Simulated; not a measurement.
**LiNbO$_{3}$: density, localisation and related maps**

```
Li Nb O
1.0
     5.24375    0.00000    0.00000
    -2.62188    4.54122    0.00000
     0.00000    0.00000   12.94683
Li Nb O
6 6 18
Direct
  0.66667 0.33333 0.08333
  0.33333 0.66667 0.41667
  0.00000 0.00000 0.75000
  0.00000 0.00000 0.25000
  0.66667 0.33333 0.58333
  0.33333 0.66667 0.91667
  0.33333 0.66667 0.16667
  0.00000 0.00000 0.50000
  0.66667 0.33333 0.83333
  0.00000 0.00000 0.00000
  0.66667 0.33333 0.33333
  0.33333 0.66667 0.66667
  0.38517 0.00000 0.25000
  0.05184 0.33333 0.58333
  0.71851 0.66667 0.91667
  0.00000 0.38517 0.25000
  0.66667 0.71851 0.58333
  0.33333 0.05184 0.91667
  0.61483 0.61483 0.25000
  0.28149 0.94816 0.58333
  0.94816 0.28149 0.91667
  0.28149 0.33333 0.08333
  0.94816 0.66667 0.41667
  0.61483 0.00000 0.75000
  0.66667 0.94816 0.08333
  0.33333 0.28149 0.41667
  0.00000 0.61483 0.75000
  0.05184 0.71851 0.08333
  0.71851 0.05184 0.41667
  0.38517 0.38517 0.75000
```

Space group R-3c; a point of a scan over the structure, not its minimum; changed on purpose from its base cell (shift of O5 along [1 0 0], its symmetry partners moved alike: +0.050 A in the relaxed cell; c/a of the conventional cell at fixed volume 2.4690); not relaxed (largest force 0.3 eV/Å); computed pressure about 3 GPa in this cell; PAW files of the earlier set (soft_1).

All numbers below come from DFT LDA, scalar-relativistic, plane waves, PAW.

Core electrons are frozen (PAW), and the valence fields are smoothed inside the atomic spheres.

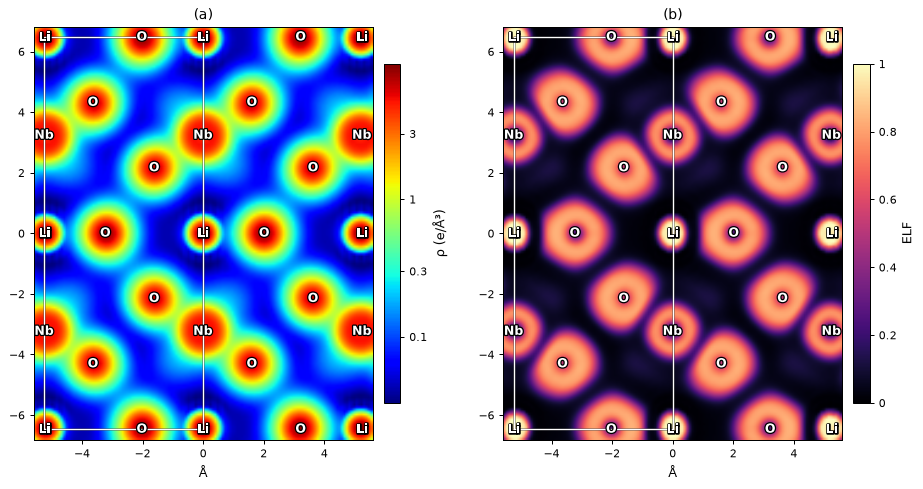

Figure 1. (a) valence electron density; (b) electron localisation function on the (010) plane of the conventional cell.

Interpret the plot.

Answer. Atoms in the plane: Li, Nb and O.
Nb–O (1.95 Å): ρ at the midpoint is about 0.97 e/Å³; the ELF peaks at about 0.80 in the valence shell of O, 0.6 Å from its nucleus, and drops to about 0.25 between the two atoms (no shared electron pair shows on this line).
Li–O (2.02 Å): the density is about 0.31 e/Å³ at the midpoint; the ELF peaks at about 0.85 in the valence shell of O, 0.7 Å from its nucleus, and falls to about 0.05 next to Li; a largely ionic contact.
Between the atoms the lowest density in this plane is 0.03 e/Å³.
The features right at Li and Nb lie inside the PAW spheres, where the map follows smoothed inner orbitals and isn't to be read closely.

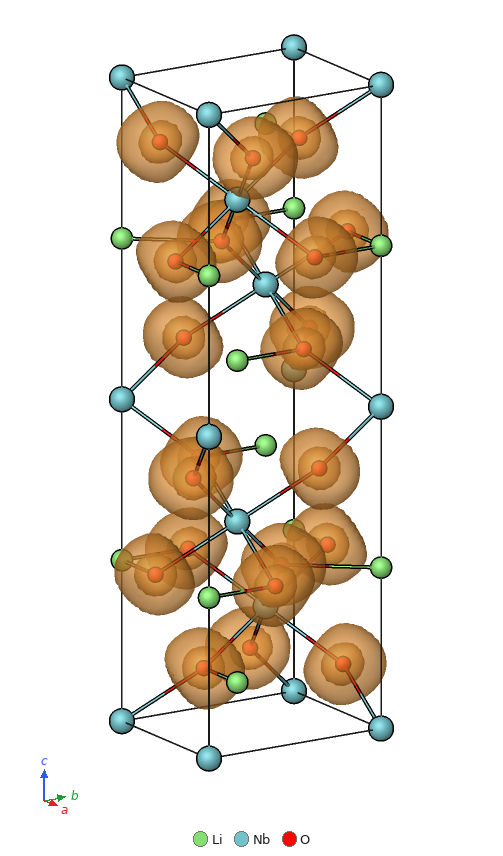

Figure 2. Isosurface of the electron localisation function at 0.75 (orange), seen slightly off an axis. Only the valence region is drawn (cores and ρ < 0.01 e/Å³ removed). Sticks mark near contacts.

Describe the localisation domains.

Answer. At this value the surface marks out 18 regions wrapped around O (the valence shell of each), counted in one cell of 30 atoms. Regions shared between cells count once.

Does the calculation make it a metal, or give it a gap?

Answer. It is gapped, with a Kohn–Sham gap of 2.6 eV on the k-point mesh (the band edges may lie off the mesh, which would make the gap smaller).

Timing: the LDA single point behind this (10 atoms in its input) needed 15 s (wall time) on 2 threads of Arm Neoverse N1, with a peak memory of 0.47 GiB. The command was `dft run input.yaml --threads 2 --pin off --max-ram 4096MiB --backend cpu --events-out ev --progress --plain --runs-dir out`. The host was shared, and the program was a development build.
